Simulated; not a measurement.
# The first electron to leave Ga⁺

Aim: remove one electron from each of the outer sub-shells of Ga⁺ ([Ar] 3d10 4s2) in turn, let the ion relax, and find the cheapest removal. The parent's configuration is the lowest that an earlier search found at this level.

The numbers are computed with a radial shooting solver on a logarithmic mesh, Libxc functionals (Dirac Kohn-Sham, PBE, spin-unpolarised, spherical densities, finite nucleus), except any that are marked as measured or tabulated.

1 further run of the same task is left out (set aside as unsound or not needed).

## 1. The system

* element: gallium (Z = 31)
* charge: +1
* electrons: 30
* configuration: [Ar] 3d10 4s2
* nuclear rms radius: 3.9973 fm

A shell typed twice in an input gives the lower j, then the higher j.

## 2. The parent, Ga⁺

From an earlier run at this level the parent has E = -1943.798969 hartree and these outer levels (eV):

| level | occupation | energy (eV) |
| --- | --- | --- |
| 2p1/2 | 2 | -1125.3 |
| 2p3/2 | 4 | -1097.6 |
| 3s1/2 | 2 | -156.36 |
| 3p1/2 | 2 | -109.56 |
| 3p3/2 | 4 | -105.93 |
| 3d3/2 | 4 | -27.696 |
| 3d5/2 | 6 | -27.234 |
| 4s1/2 | 2 | -16.330 |

## 3. Remove 4s1/2: [Ar] 3d10 4s1

Input:

```text
Z 31
configuration [Ar] 3d10 4s1
relativity Dirac
functional pbe,pbe
spin unpolarised
j_filling energy
nucleus finite rms 3.9973 fm
c 137.035999084
```

## 4. Remove 3d5/2: [Ar] 3d(3/2: 4, 5/2: 5) 4s2

Changes since step 3:

```diff
@@ -1,3 +1,3 @@
 Z 31
-configuration [Ar] 3d10 4s1
+configuration [Ar] 3d4 3d5 4s2
 relativity Dirac
```

## 5. Remove 3d3/2: [Ar] 3d(3/2: 3, 5/2: 6) 4s2

Changes since step 4:

```diff
@@ -1,3 +1,3 @@
 Z 31
-configuration [Ar] 3d4 3d5 4s2
+configuration [Ar] 3d3 3d6 4s2
 relativity Dirac
```

## 6. Remove 3p3/2: [Ne] 3s2 3p(1/2: 2, 3/2: 3) 3d10 4s2

Changes since step 5:

```diff
@@ -1,3 +1,3 @@
 Z 31
-configuration [Ar] 3d3 3d6 4s2
+configuration [Ne] 3s2 3p2 3p3 3d10 4s2
 relativity Dirac
```

## 7. Ion rearranged (move 4s1/2 to 4p1/2 after a removal): [Ar] 3d10 4p(1/2: 1, 3/2: 0)

Changes since step 6:

```diff
@@ -1,3 +1,3 @@
 Z 31
-configuration [Ne] 3s2 3p2 3p3 3d10 4s2
+configuration [Ar] 3d10 4p1 4p0
 relativity Dirac
```

Before running it: what results should come out? Wanted: for each run, case; final configuration; Δ-SCF; −ε of the level emptied.

As calculated:

| case | final configuration | Δ-SCF (eV) | −ε of the level emptied (eV) |
| --- | --- | --- | --- |
| remove 4s1/2 | [Ar] 3d10 4s1 | 21.128 | 16.330 |
| ion rearranged (move 4s1/2 to 4p1/2 after a removal) | [Ar] 3d10 4p(1/2: 1, 3/2: 0) | 29.362 | - |
| remove 3d5/2 | [Ar] 3d(3/2: 4, 5/2: 5) 4s2 | 37.036 | 27.234 |
| remove 3d3/2 | [Ar] 3d(3/2: 3, 5/2: 6) 4s2 | 37.534 | 27.696 |
| remove 3p3/2 | [Ne] 3s2 3p(1/2: 2, 3/2: 3) 3d10 4s2 | 116.60 | 105.93 |

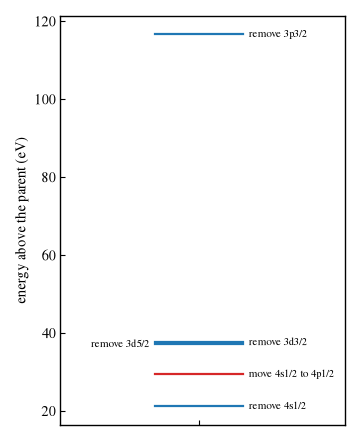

Cost of each removal (blue) and rearrangement (red).

In words: The 4s1/2 electron leaves first, at 21.128 eV; the next cheapest, 3d5/2, costs 37.036 eV. 4s1/2 is also the highest occupied level of the parent. NIST lists 20.515 eV (measured), between the same two configurations. Spin polarisation and multiplet splitting are left out, so open shells lie too high by an amount that depends on their filling.

**Sources of the measured values.**

NIST reports: ionisation energy of Ga⁺ 20.5151 eV.

Timing: 6 timed runs behind this took 0.12 to 0.14 s of wall time each (median 0.13 s), on one thread (processor not recorded).
